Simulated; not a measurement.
## Electronic structure of MgO in real space

Input

```
crystal:
  lattice:
    - [3.0571948019, 0.0, 0.0]
    - [-1.528597401, 2.6476083628, 0.0]
    - [0.0, 0.0, 10.3935451681]
  atoms:
    - { symbol: Mg, position: [0.3333333333, 0.6666666667, 0.9695925587] }
    - { symbol: Mg, position: [0.0, 0.0, 0.2209429155] }
    - { symbol: Mg, position: [0.0, 0.0, 0.7209429155] }
    - { symbol: Mg, position: [0.6666666667, 0.3333333333, 0.4695925587] }
    - { symbol: O, position: [0.3333333333, 0.6666666667, 0.7799203897] }
    - { symbol: O, position: [0.0, 0.0, 0.5295423161] }
    - { symbol: O, position: [0.0, 0.0, 0.0295423161] }
    - { symbol: O, position: [0.6666666667, 0.3333333333, 0.2799203897] }
basis:
  ecutwfc: 520.0
kpoints:
  mp_grid: { grid: [9, 9, 4] }
hamiltonian:
  xc: pbesol
  pseudopotentials: { kind: paw, paw: { folder: soft_1 } }
scf:
  occupations: { method: gaussian, width: 0.05 }
output:
  forces: true
  stress: true
  eigenvalues: true
  write_density: true
  write_potential: true
  elf: true
  volumetric_format: npy
```

Run with:

```sh
dft run input.yaml --threads 2 --pin off --max-ram 4096MiB --backend cpu --events-out ev --progress --plain --runs-dir out
```

Below, planes, directions and counts refer to the conventional cell (a = 3.06 Å, b = 3.06 Å, c = 10.39 Å, α = 90.00°, β = 90.00°, γ = 120.00°).

Space group P6₃mc; a point of a scan over the structure, not its minimum; a structure from a database of computed crystals, not necessarily the ambient phase; not relaxed (largest force 0.8 eV/Å); computed pressure about 21 GPa in this cell; PAW files of the earlier set (soft_1).

Computed with DFT PBEsol, scalar-relativistic, plane waves, PAW.

Core electrons are frozen (PAW), and the valence fields are smoothed inside the atomic spheres.

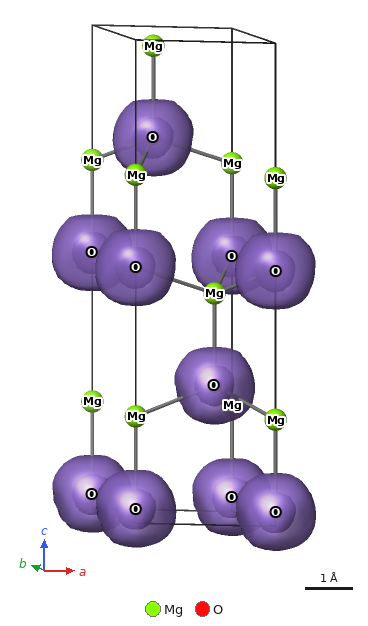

Figure 1. Isosurface of the ELF at 0.75 (purple), seen slightly off an axis. Only the valence region is drawn (cores and ρ < 0.01 e/Å³ removed). Sticks mark near contacts.

**Identify the bonds, lone pairs and shells in this picture.**

The surface consists of four regions wrapped around O (the valence shell of each), counted in one cell of 8 atoms. Regions shared between cells count once. Profiles from the grid: Mg–O (1.87 Å): the ELF peaks at about 0.85 in the valence shell of O, 0.7 Å from its nucleus, and is about 0.40 at the midpoint (an ionic contact with no shared pair). Mg–O (1.97 Å): the ELF peaks at about 0.85 in the valence shell of O, 0.7 Å from its nucleus, and is about 0.35 at the midpoint: a largely ionic contact.

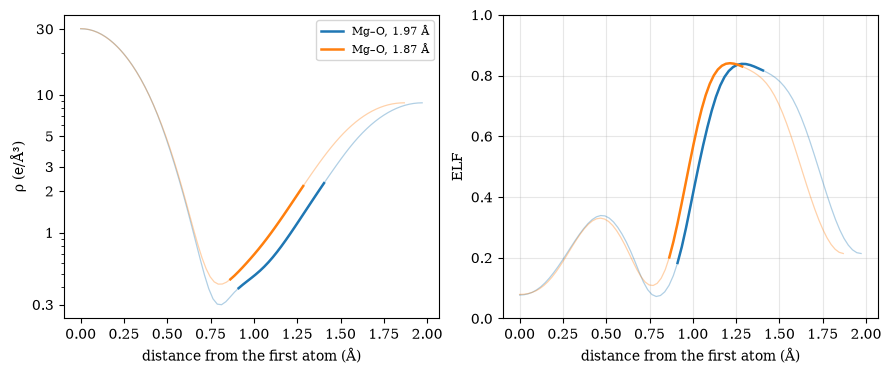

Figure 2. Valence charge density (pseudo) and ELF along straight lines between neighbouring atoms. Thin, pale parts lie inside the atomic spheres.

**What kind of bonding do the profiles show?**

Mg–O (1.97 Å): the density is about 0.47 e/Å³ at the midpoint; the ELF peaks at about 0.85 in the valence shell of O, 0.7 Å from its nucleus, and is about 0.35 at the midpoint; a largely ionic contact.
Mg–O (1.87 Å): the density is about 0.56 e/Å³ at the midpoint; the ELF peaks at about 0.85 in the valence shell of O, 0.7 Å from its nucleus, and is about 0.40 at the midpoint; a largely ionic contact.

**Metal or insulator at this level of theory?**

It is gapped, with a Kohn–Sham gap of 4.2 eV on the k-point mesh (the band edges may lie off the mesh, which would make the gap smaller).

Cost: the PBEsol single point behind this (8 atoms in its input) needed 15 s (wall time) on 2 threads of Arm Neoverse N1, with a peak memory of 0.4 GiB. The host was shared with other jobs. The program was a development build.
